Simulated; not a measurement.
## What other settings do to the phonons of TiAl (Pm-3m)

Which inputs matter for the phonons of TiAl (Pm-3m), and which break the run?

Main program and level: unnamed code; DFT LDA, scalar-relativistic, plane waves, PAW.

The database entry behind the starting cell lists a temperature of 1381 K, so it need not match the best structure at ambient conditions.

**1. The structure**

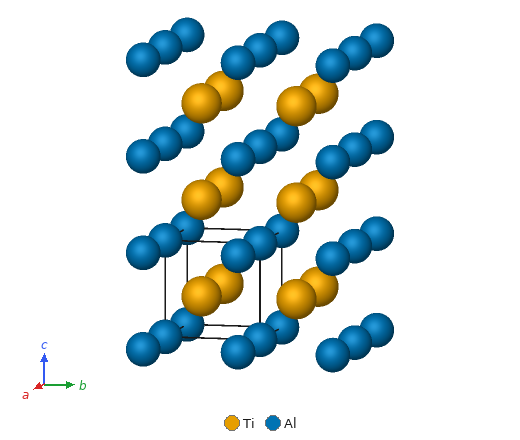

The cell as given, slightly off an axis (titanium orange, aluminium blue). 2×2×3 cells are drawn. Some periodic images of atoms are drawn too.

As a file:

```cif
data_structure
_symmetry_space_group_name_H-M 'P 1'
_symmetry_Int_Tables_number 1
_cell_length_a 3.1242
_cell_length_b 3.1242
_cell_length_c 3.1242
_cell_angle_alpha 90.000
_cell_angle_beta 90.000
_cell_angle_gamma 90.000
_cell_volume 30.49
loop_
_atom_site_label
_atom_site_type_symbol
_atom_site_fract_x
_atom_site_fract_y
_atom_site_fract_z
_atom_site_occupancy
Ti1 Ti 0.50000 0.50000 0.50000 1
Al2 Al 0.00000 0.00000 0.00000 1
```

**2. Modes at Γ**

The cell comes from relaxations at this level that are not shown. The zone centre comes first: it holds the modes that light can see, as far as symmetry allows. No field response is asked, since the mesh shows no gap.

File input.yaml:

```yaml
crystal:
  lattice:
    - [3.1242198621, 0.0, 0.0]
    - [0.0, 3.1242198621, 0.0]
    - [0.0, 0.0, 3.1242198621]
  atoms:
    - { symbol: Ti, position: [0.5, 0.5, 0.5] }
    - { symbol: Al, position: [0.0, 0.0, 0.0] }
kpoints:
  mp_grid: { grid: [16, 16, 16] }
hamiltonian:
  xc: lda
scf:
  occupations: { method: methfessel_paxton, width: 0.2 }
output:
  eigenvalues: true
phonons:
  method: dfpt
```

Started as:

```sh
$ dft run input.yaml --threads 4 --pin off --max-ram 7168MiB --backend cpu --events-out ev --progress --plain --runs-dir out
```

Numbers of over 12 decimals in the logs are rounded to 6 here.

The program printed:

```text
Engine: dft, aarch64-unknown-linux-gnu
Pseudopotentials: kind: paw
Pseudopotential: Ti, paw, valence charge 12, recommended cutoff 420 eV (normal), Ti.paw
Pseudopotential: Al, paw, valence charge 3, recommended cutoff 420 eV (normal), Al.paw
Functional definition: SPW92
  exchange = slater_x
  correlation = pw_c
Crystal: 2 atoms, lattice volume = 30.495 Å³
Basis set: ecut = 420 eV, 619 PW (Γ), exchange–correlation on 48×48×48 points (8 copies of the dense FFT grid, shifted against one another)
Bands: 12, of which v1, the nominal top of the filled ones, is band 8 counted from 1 (7 counted from 0)
Symmetry: 48 space group operations
k-points: 405 of 4096 (irreducible under 8 space group operations, time reversal used)
Non-local potential: Ti, projectors of the file, l = 0: 3, l = 1: 2, l = 2: 3, l = 3: 1
Non-local potential: Al, projectors of the file, l = 0: 2, l = 1: 2, l = 2: 1
PAW form: soft (Blöchl's): semilocal exchange-correlation on the pseudo side does not see the compensation charge
PAW frozen core: Ti, regenerated for the run's functional, and the local potential with it (the file was generated under x = pbe(κ = 0.804, μ = 0.219515), c = pbe(β = 0.066725))
PAW frozen core: Al, regenerated for the run's functional, and the local potential with it (the file was generated under x = pbe(κ = 0.804, μ = 0.219515), c = pbe(β = 0.066725))
PAW one-centre angular grid: Ti, 590 points (default); XC on 64 Gauss nodes
PAW one-centre angular grid: Al, 110 points (default); XC on 64 Gauss nodes
Initial density: superposition of atomic densities (neutral atoms: chi_scale 0, normalization atom), corrected by the library's trained network
Initial wavefunctions: pseudopotential atomic-orbital guess
Functional: x = slater, c = lda
SCF iter   1: F=—  HF=-2963.745121 eV  |F-HF|=—  |Δ(HF+E_count)|=         —  Δρ=8.54e-3  dr2=3.36e-2  ethr=1.77e-3  ⟨swp⟩=5.0  Hψ=24959  notcnv=0
preconditioner: auto → none  [metal: Δε(μ)=0.009 eV  Ē_g=5.461 eV  σ=0.200 eV  W_gap=0.04  n_scr=6 (ndim 8)  ℏωp=17.8 eV  f_vac=0.000  D(μ)=2.51/eV (n_scr^D=26)  sad-step TF]
SCF iter   2: F=—  HF=-2963.741269 eV  |F-HF|=—  |Δ(HF+E_count)|=   3.85e-3  S|Δr|=    0.00e0  Δρ=5.92e-3  dr2=1.77e-2  ethr=2.24e-4  ⟨swp⟩=1.0  Hψ=8100  notcnv=0
SCF iter   3: F=—  HF=-2963.737111 eV  |F-HF|=—  |Δ(HF+E_count)|=   4.16e-3  S|Δr|=    0.00e0  Δρ=5.35e-4  dr2=2.70e-5  ethr=1.18e-4  ⟨swp⟩=2.0  Hψ=5652  notcnv=0
SCF iter   4: F=—  HF=-2963.737128 eV  |F-HF|=—  |Δ(HF+E_count)|=   1.72e-5  S|Δr|=    0.00e0  Δρ=5.72e-5  dr2=8.67e-7  ethr=1.80e-7  ⟨swp⟩=2.4  Hψ=7185  notcnv=0
SCF iter   5: F=—  HF=-2963.737127 eV  |F-HF|=—  |Δ(HF+E_count)|=   1.72e-6  S|Δr|=    0.00e0  Δρ=1.41e-5  dr2=5.08e-8  ethr=5.78e-9  ⟨swp⟩=2.6  Hψ=8131  notcnv=0
SCF iter   6: F=—  HF=-2963.737127 eV  |F-HF|=—  |Δ(HF+E_count)|=   1.72e-8  S|Δr|=    0.00e0  Δρ=1.11e-6  dr2=6.75e-10  ethr=3.39e-10  ⟨swp⟩=2.2  Hψ=7724  notcnv=0
SCF iter   7: F=—  HF=-2963.737127 eV  |F-HF|=—  |Δ(HF+E_count)|=  2.00e-10  S|Δr|=    0.00e0  Δρ=1.51e-7  dr2=1.00e-11  ethr=4.50e-12  ⟨swp⟩=2.1  Hψ=6257  notcnv=0
SCF iter   8: F=-2963.737127 eV  HF=-2963.737127 eV  |F-HF|=4.55e-13  |Δ(HF+E_count)|=  1.36e-12  S|Δr|=    0.00e0  Δρ=1.25e-8  dr2=7.43e-14  ethr=1.00e-12  ⟨swp⟩=4.6  Hψ=15030  notcnv=0
the search or the solves at the SCF's close seem to have found levels that the self-consistency loop had missed (the run counts 2). By its estimate they hold under 1e-12 electrons; where the run keeps them, the occupations were computed again with them
SCF 1 converged in 8 iterations: F = -2963.737127 eV  dr2 = 7.43e-14
  greatest PAW one-centre occupation: 0.999 electrons in one spin orbital (limit 2), on the Ti atom at site 0 (counted from 0), in its partial waves of l = 0
DFPT response loops at Γ: preconditioner auto → Kerker (q_TF=auto, 2.424 Å⁻¹) (partly filled bands, converged f_vac=0.000); β = 1.00, the filter's whole step (`scf.mixing.beta` (0.50) is not read by the response loops under this deck's `scf.mixing.preconditioner`; to damp them name `kerker` or `kerker_dos`, under which they read `scf.mixing.beta`, and type it under 1.00, their step now; both keys bind the ground state too); Broyden in place of MSR1
SCF converged after 8 iterations
Stability not checked: this state was not tested for a lower state beside it, because cold or Methfessel-Paxton smearing, or corrected tetrahedra, fill the levels in a way that the test cannot read (fill_not_monotonic; see scf.lower_state_search)
Free energy (F): -2963.737127 eV
Harris-Foulkes:  -2963.737127 eV  (|F-HF|=4.55e-13)
Internal energy: -2963.734004 eV  (E = F + TS)
E sigma→0 (E₀):  -2963.736346 eV
Entropy (-TS):   -0.003122 eV (-1.561 meV/atom)
Fermi energy:    11.874417 eV
--- Per-component energies (eV) ---
  E_band       = -152.902421
  E_kinetic    = 298.568270
  E_local      = -999.562513  (includes V_loc(G=0)·N_el)
  E_nonlocal   = 24.134954
  E_hartree    = 426.655434
  E_xc         = -137.244378
  E_vxc        = -152.529179  (∫ρ·V_xc dr)
  E_paw        = -1443.199509  (= ΣΔE_a)
  E_vpaw       = -176.824910  (= ΣTr[D̂ρ^β])
  E_aug_tail   = 0.000099  (compensation charges beyond the density's cutoff)
  E_ewald      = -1133.468028
  E_core_change = 0.381667  (= ΣΔE_core)
  E_smearing   = -0.003122  (= −TS)
  E_closure    = 0.000000  (closes the sum)
  Σ components = -2963.737127   (vs F -2963.737127, Δ=0.00e0)
--- Band table (eV; the first three rows and the last of 405) ---
  k-point 0: bands = [... 4 lower, 2.4397, 10.3302, 10.3302, 13.7448, 13.7448, 13.7448, 16.5422, 16.5422]
  k-point 1: bands = [... 4 lower, 2.5050, 10.3038, 10.3600, 13.6278, 13.6278, 13.7531, 16.2658, 16.7047]
  k-point 2: bands = [... 4 lower, 2.6995, 10.1963, 10.4468, 13.3439, 13.3439, 13.7768, 15.6783, 17.1271]
  k-point 404: bands = [... 4 lower, 8.6310, 8.6310, 8.6310, 12.7342, 14.8850, 14.8850, 15.0034, 15.0034]
--- Phonons (Γ-DFPT): 2 representative perturbations + reference, on 405 of 4096 k-points (Σ response iterations 6) ---
  k mesh reduced under 8 symmetry operations, with k and −k counted as one. Each operation leaves every solved perturbation unchanged. A smaller set is not used because it would not reduce the number of displacements times k-points to solve
  ASR residual: 9.259e-6 → 0.000e0 eV/Å²; symmetrization residual: 9.404e-8 eV/Å²
  ASR residual per site (eV/Å²): 9.26e-6 1.02e-6
  Γ frequencies (cm⁻¹): 0.00 0.00 0.00 327.68 327.68 327.68
  non-analytic LO–TO correction: not included (Born effective charges unavailable; polar crystals: no LO–TO splitting at Γ)
```

It took 9.2 s on 4 threads of Arm Neoverse V2, shared host; peak memory 0.72 GiB; 33 s of CPU time.

The column dr2 measures how far the density is from self-consistency, as an energy; F and HF (Harris–Foulkes) agree once it is small.

Numbers from this step:

* volume per atom: 15.25 Å³
* gap on the k-mesh: 0 eV
* sum-rule residual before enforcement: 9.26e-6 eV/Å²
* point group: m-3m
* highest optical mode at the zone centre (no LO-TO term): 327.7 cm⁻¹
* lowest optical zone-centre mode: 327.7 cm⁻¹

Patterns of degenerate modes are one choice out of their space. Modes at Γ, with each element's share of the kinetic energy:

| mode | frequency (cm⁻¹) | symmetry | Ti % | Al % |
| --- | --- | --- | --- | --- |
| 1 | 0.0 | acoustic | 64 | 36 |
| 2 | 0.0 | acoustic | 64 | 36 |
| 3 | 0.0 | acoustic | 64 | 36 |
| 4 | 327.7 | T1u | 36 | 64 |
| 5 | 327.7 | T1u | 36 | 64 |
| 6 | 327.7 | T1u | 36 | 64 |

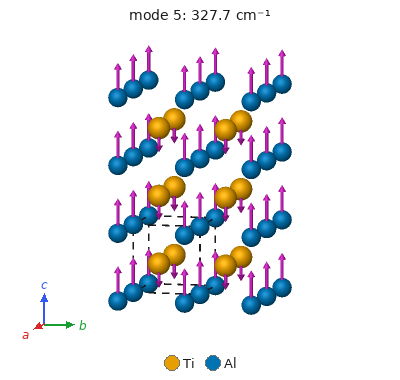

Displacement patterns of mode 5 at Γ; arrows are exaggerated. 2×2×3 cells are drawn. Some periodic images of atoms are drawn too.

Before it was imposed, the acoustic sum rule was missed by 9.3e-6 eV/Å². Small misses are needed for a sound result but don't prove that mesh and cutoff are converged. The lowest optical mode is real, 328 cm⁻¹.

**3. Phonons on a q mesh**

Stability and thermal properties need the whole zone. Linear response on a 4×4×4 q mesh gives force constants as far as a supercell of that size would.

Edit input.yaml of step 2 so:

```diff
@@ -18 +18,8 @@
   method: dfpt
+  qmesh: [4, 4, 4]
+  temperatures: { t_max: 1000, t_step: 50 }
+  qpath:
+    path:
+      - [[0.0, 0.0, 0.0], [0.0, 0.5, 0.0], [0.5, 0.5, 0.0], [0.0, 0.0, 0.0], [0.5, 0.5, 0.5], [0.0, 0.5, 0.0]]
+      - [[0.5, 0.5, 0.5], [0.5, 0.5, 0.0]]
+    npoints: 10
```

The program printed:

```text
[...]
Crystal: 2 atoms, lattice volume = 30.495 Å³
Basis set: ecut = 420 eV, 619 PW (Γ), exchange–correlation on 48×48×48 points (8 copies of the dense FFT grid, shifted against one another)
Bands: 12, of which v1, the nominal top of the filled ones, is band 8 counted from 1 (7 counted from 0)
Symmetry: 48 space group operations
k-points: 165 of 4096
[...]
SCF iter   1: F=—  HF=-2963.745154 eV  |F-HF|=—  |Δ(HF+E_count)|=         —  Δρ=8.54e-3  dr2=3.36e-2  ethr=1.77e-3  ⟨swp⟩=5.0  Hψ=10186  notcnv=0
[...]
SCF iter   8: F=-2963.737127 eV  HF=-2963.737127 eV  |F-HF|=1.82e-12  |Δ(HF+E_count)|=  1.82e-12  S|Δr|=    0.00e0  Δρ=1.26e-8  dr2=7.71e-14  ethr=1.00e-12  ⟨swp⟩=4.6  Hψ=6135  notcnv=0
[...]
SCF 1 converged in 8 iterations: F = -2963.737127 eV  dr2 = 7.71e-14
[...]
phonons: the bands overlap, so this run is a metal and interpolates without the dipole-dipole term. If the crystal is really an insulator or semiconductor, its LO-TO splitting is missing
NSCF: frozen V_eff on 165 k-points
[...]
DFPT response loops at q = (0, 0, 0) (fractional): preconditioner auto → Kerker (q_TF=auto, 2.424 Å⁻¹) (partly filled bands, converged f_vac=0.000); β = 1.00, the filter's whole step (`scf.mixing.beta` (0.50) is not read by the response loops under this deck's `scf.mixing.preconditioner`; to damp them name `kerker` or `kerker_dos`, under which they read `scf.mixing.beta`, and type it under 1.00, their step now; both keys bind the ground state too); Broyden in place of MSR1
[...]
SCF converged after 8 iterations
[...]
Free energy (F): -2963.737127 eV
[...]
Internal energy: -2963.734004 eV  (E = F + TS)
E sigma→0 (E₀):  -2963.736346 eV
Entropy (-TS):   -0.003122 eV (-1.561 meV/atom)
Fermi energy:    11.874417 eV
[...]
--- Band table (eV; the first three rows and the last of 165) ---
  k-point 0: bands = [... 4 lower, 2.4397, 10.3302, 10.3302, 13.7448, 13.7448, 13.7448, 16.5422, 16.5422]
  k-point 1: bands = [... 4 lower, 2.5050, 10.3038, 10.3600, 13.6278, 13.6278, 13.7531, 16.2658, 16.7047]
  k-point 2: bands = [... 4 lower, 2.6995, 10.1963, 10.4468, 13.3439, 13.3439, 13.7768, 15.6783, 17.1271]
  k-point 164: bands = [... 4 lower, 8.6310, 8.6310, 8.6310, 12.7342, 14.8850, 14.8850, 15.0034, 15.0034]
--- Phonons (Γ-DFPT): 2 representative perturbations + reference (Σ response iterations 6) ---
  ASR residual: 4.707e-6 → 0.000e0 eV/Å²; symmetrization residual: 4.220e-7 eV/Å²
  ASR residual per site (eV/Å²): 4.71e-6 3.95e-7
  Γ frequencies (cm⁻¹): 0.00 0.00 0.00 327.68 327.68 327.68
--- Phonons (arbitrary-q DFPT): 10 irreducible q on the 4×4×4 mesh ---
  q = [0.0000, 0.0000, 0.0000] (star 1, of the zone-centre solve; hermiticity 1.24e-7, symmetrization 2.69e-13): -0.00 -0.00 0.00 327.68 327.68 327.68
  q = [0.0000, 0.0000, 0.2500] (star 6, 4 solved perturbations in 4032 linear systems a pass and spin channel, the states on 1296 of 4096 k-point pairs; hermiticity 1.93e-7, symmetrization 6.32e-13): 113.09 113.09 129.64 310.20 310.20 310.26
[...]
q = [0.0000, 0.2500, -0.5000] (star 12, 6 solved perturbations on 1296 of 4096 k-point pairs; hermiticity 2.17e-7, symmetrization 8.16e-15): 69.52 108.54 211.79 276.46 329.04 331.79
[...]
sum rule: each row above includes the acoustic sum rule's correction from the zone centre's row sums; it moved no ω² by more than (0.16 cm⁻¹)²
  mesh force constants: q→R imaginary residual 4.30e-18; ASR residual 4.707e-6 → 0.000e0 eV/Å²; symmetrization residual 3.553e-15 eV/Å²
  interpolated dispersion: 62 rows × 6 modes
  density of states and harmonic sums: on the 20×20×20 q-mesh, interpolated from the force constants of a 4×4×4 supercell (no non-analytic term)
  largest difference from the sums on the solved wave vectors: F 1.14e-2 eV, S 2.19e-5 and C_V 1.05e-5 eV/K
  zero-point energy: 0.080692 eV/cell   skipped modes (ω ≤ 0): 135, of them read as no rigid motion or as one in doubt: 132 (4.498e-1 modes/cell left out, lowest -126.94 cm⁻¹)   left out of the sums: 7.50e-2 of the cell's modes: C_V's classical limit lies that fraction below 3 k_B per atom; for a crystal, a wire or a layer, F and S can be off by more, and a phonons.interpolated_qmesh denser along its periods is the remedy for the sampling
```

Run time: 4.7 min. Hardware: 4 threads; peak memory 2.2 GiB.

This step gave:

- sum-rule residual before enforcement: 4.71e-6 eV/Å²
- lowest frequency on the path: -126.9 cm⁻¹
- highest frequency on the path or at a solved wavevector: 352.6 cm⁻¹
- lowest mode on the q mesh (acoustic modes at Γ apart): -126.9 cm⁻¹

Frequencies (cm⁻¹) solved at each irreducible wavevector; negative means imaginary. Frequencies by wavevector, by row:

```
q in reciprocal lattice units  star  mode 1  mode 2  mode 3  mode 4  mode 5  mode 6
                        0 0 0     1       0       0       0   327.7   327.7   327.7
                     0 0 0.25     6   113.1   113.1   129.6   310.2   310.2   310.3
                     0 0 -0.5     3   209.1   209.1   216.6   265.5   268.5   268.5
                  0 0.25 0.25    12   -77.9   151.1   217.1   272.8   302.2   347.3
                  0 0.25 -0.5    12    69.5   108.5   211.8   276.5     329   331.8
                  0 -0.5 -0.5     3  -126.9  -126.9   215.6   288.6   350.1   350.1
               0.25 0.25 0.25     8   105.3   105.3   187.7   305.1   321.3   321.3
               0.25 0.25 -0.5    12   109.6   112.8   215.1   268.1   327.1     336
               0.25 -0.5 -0.5     6    61.8    61.8   225.1   266.4     321     321
               -0.5 -0.5 -0.5     1   195.4   195.4   195.4   244.6   244.6   244.6
```

Symmetry leaves 10 wavevectors to solve. The lowest mode among them, the acoustic zeros apart, lies at q = (0, -0.5, -0.5) and is imaginary, 126.9i cm⁻¹, so the energy falls along it.

**4. Test: finite displacements in the unit cell alone**

The change under test: finite displacements in the unit cell alone. Against the base run the input also has a cap on SCF iterations.

input.yaml, the sections that differ from step 3:

```yaml
scf:
  occupations: { method: methfessel_paxton, width: 0.2 }
  max_iter: 70
phonons:
  method: fd
# crystal, kpoints, hamiltonian, output: as in step 3
```

The program printed:

```text
Error: invalid value for `phonons.supercell`: required by the finite-displacement method on a deck with neither qmesh nor qpoints — the diagonal repeat sets the real-space truncation of the force constants; set supercell: [n1, n2, n3], or qmesh: [n1, n2, n3] to solve the wavevectors of that mesh each in its own smallest supercell, or method: dfpt for the supercell-free response
```

The job ended after 0.02 s (4 threads; peak memory 0.03 GiB).

The program refused the input before any cycle.

The program's message: “Error: invalid value for `phonons.supercell`: required by the finite-displacement method on a deck with neither qmesh nor qpoints — the diagonal repeat sets the real-space truncation of the force cons …”

The fault put into the input: finite displacements without a supercell.

**5. Test: listed wavevectors**

The change under test: listed wavevectors. Wavevectors can be solved one by one, with no interpolation.

Edit input.yaml of step 4 so:

```diff
@@ -14,3 +14,2 @@
   occupations: { method: methfessel_paxton, width: 0.2 }
-  max_iter: 70
 output:
@@ -18,2 +17,3 @@
 phonons:
-  method: fd
+  method: dfpt
+  qpoints: [[0.5, 0, 0], [0.5, 0.5, 0], [0.25, 0, 0]]
```

The program printed:

```text
[...]
Crystal: 2 atoms, lattice volume = 30.495 Å³
Basis set: ecut = 420 eV, 619 PW (Γ), exchange–correlation on 48×48×48 points (8 copies of the dense FFT grid, shifted against one another)
Bands: 12, of which v1, the nominal top of the filled ones, is band 8 counted from 1 (7 counted from 0)
Symmetry: 48 space group operations
k-points: 165 of 4096
[...]
SCF iter   1: F=—  HF=-2963.745154 eV  |F-HF|=—  |Δ(HF+E_count)|=         —  Δρ=8.54e-3  dr2=3.36e-2  ethr=1.77e-3  ⟨swp⟩=5.0  Hψ=10186  notcnv=0
[...]
SCF iter   8: F=-2963.737127 eV  HF=-2963.737127 eV  |F-HF|=1.82e-12  |Δ(HF+E_count)|=  1.82e-12  S|Δr|=    0.00e0  Δρ=1.26e-8  dr2=7.71e-14  ethr=1.00e-12  ⟨swp⟩=4.6  Hψ=6135  notcnv=0
[...]
SCF 1 converged in 8 iterations: F = -2963.737127 eV  dr2 = 7.71e-14
[...]
SCF converged after 8 iterations
[...]
Free energy (F): -2963.737127 eV
[...]
Internal energy: -2963.734004 eV  (E = F + TS)
E sigma→0 (E₀):  -2963.736346 eV
Entropy (-TS):   -0.003122 eV (-1.561 meV/atom)
Fermi energy:    11.874417 eV
[...]
--- Band table (eV; the first three rows and the last of 165) ---
  k-point 0: bands = [... 4 lower, 2.4397, 10.3302, 10.3302, 13.7448, 13.7448, 13.7448, 16.5422, 16.5422]
  k-point 1: bands = [... 4 lower, 2.5050, 10.3038, 10.3600, 13.6278, 13.6278, 13.7531, 16.2658, 16.7047]
  k-point 2: bands = [... 4 lower, 2.6995, 10.1963, 10.4468, 13.3439, 13.3439, 13.7768, 15.6783, 17.1271]
  k-point 164: bands = [... 4 lower, 8.6310, 8.6310, 8.6310, 12.7342, 14.8850, 14.8850, 15.0034, 15.0034]
[...]
ASR residual: 4.707e-6 → 0.000e0 eV/Å²; symmetrization residual: 4.220e-7 eV/Å²
  ASR residual per site (eV/Å²): 4.71e-6 3.95e-7
  Γ frequencies (cm⁻¹): 0.00 0.00 0.00 327.68 327.68 327.68
[...]
--- Phonons (arbitrary-q DFPT): 3 explicit q-points ---
  q = [0.5, 0, 0] (4 solved perturbations in 2268 linear systems a pass and spin channel, the states on 729 of 4096 k-point pairs; hermiticity 3.78e-14, symmetrization 3.27e-13): 209.06 209.06 216.61 265.46 268.49 268.49
[...]
```

Wall time 68 s (4 threads); peak memory 1.4 GiB.

Frequencies (cm⁻¹) solved at each listed wavevector; negative means imaginary. Points related by symmetry give equal rows. Frequencies by wavevector, by row:

```
q in reciprocal lattice units  mode 1  mode 2  mode 3  mode 4  mode 5  mode 6
                      0.5 0 0   209.1   209.1   216.6   265.5   268.5   268.5
                    0.5 0.5 0  -126.9  -126.9   215.6   288.6   350.1   350.1
                     0.25 0 0   113.1   113.1   129.6   310.2   310.2   310.3
```

Patterns of degenerate modes are one choice out of their space. The modes at Γ (shares of kinetic energy by element, %):

```csv
mode,frequency (cm⁻¹),symmetry,Ti %,Al %
1,0.0,acoustic,64,36
2,0.0,acoustic,64,36
3,0.0,acoustic,64,36
4,327.7,T1u,36,64
5,327.7,T1u,36,64
6,327.7,T1u,36,64
```

Solved one by one, the lowest modes are 209.1 cm⁻¹ at q = (0.5, 0, 0), -126.9 cm⁻¹ at q = (0.5, 0.5, 0) and 113.1 cm⁻¹ at q = (0.25, 0, 0).

(Continued in part 2 of 2.)

[Logs are printed without paths, hosts, clocks, repeated set-up lines and the standing remarks that a program may print on its own settings, such as how far it seeks lower states.]

[Hosts, paths, dates, database ids (printed as entryN), source tags and the programs' standing remarks are cut or masked in the printed files.]
